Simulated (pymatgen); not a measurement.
# Diffraction lines of YbBi₂ClO₄

YbBi₂ClO₄ is tetragonal, space group P4/mmm (No. 123). What is shown is a simulation from the crystal structure: neutrons of 2.41 Å, from 10° to 150°, kinematic theory, the atoms at rest. Lines under 2 % of the strongest are left out.

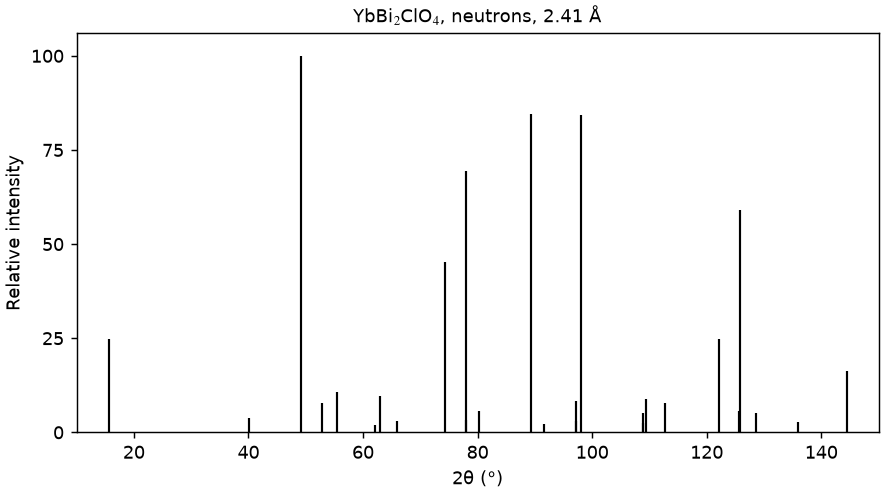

**How many lines reach a fifth of the strongest?** Eight: at 15.6°, 49.2°, 74.3°, 78.1°, 89.4°, 98.0°, 122.1° and 125.9°.

**Where would the line at 98.02° stand with neutrons of 1.54 Å?** The spacing stays at 1.596 Å, so sin θ = 1.54 / (2 × 1.596) = 0.4825 and 2θ = 57.7°.

**What d belongs to the highest line, at 2θ = 49.19°?** d = λ / (2 sin θ) = 2.4100 / (2 × sin 24.590°) = 2.896 Å; the planes are (102).

**(200) stands at 78.06° and (001) at 15.64°. What are a and c of this tetragonal cell?** (200) gives a = d√(h² + k²) = 1.914 × 2.000 = 3.83 Å; (001) gives c = d = 8.856 Å.

Measured cost: 1.5 s on 1 thread of Arm Neoverse V1, shared host (pymatgen, neutron powder pattern, YbBi2ClO4).
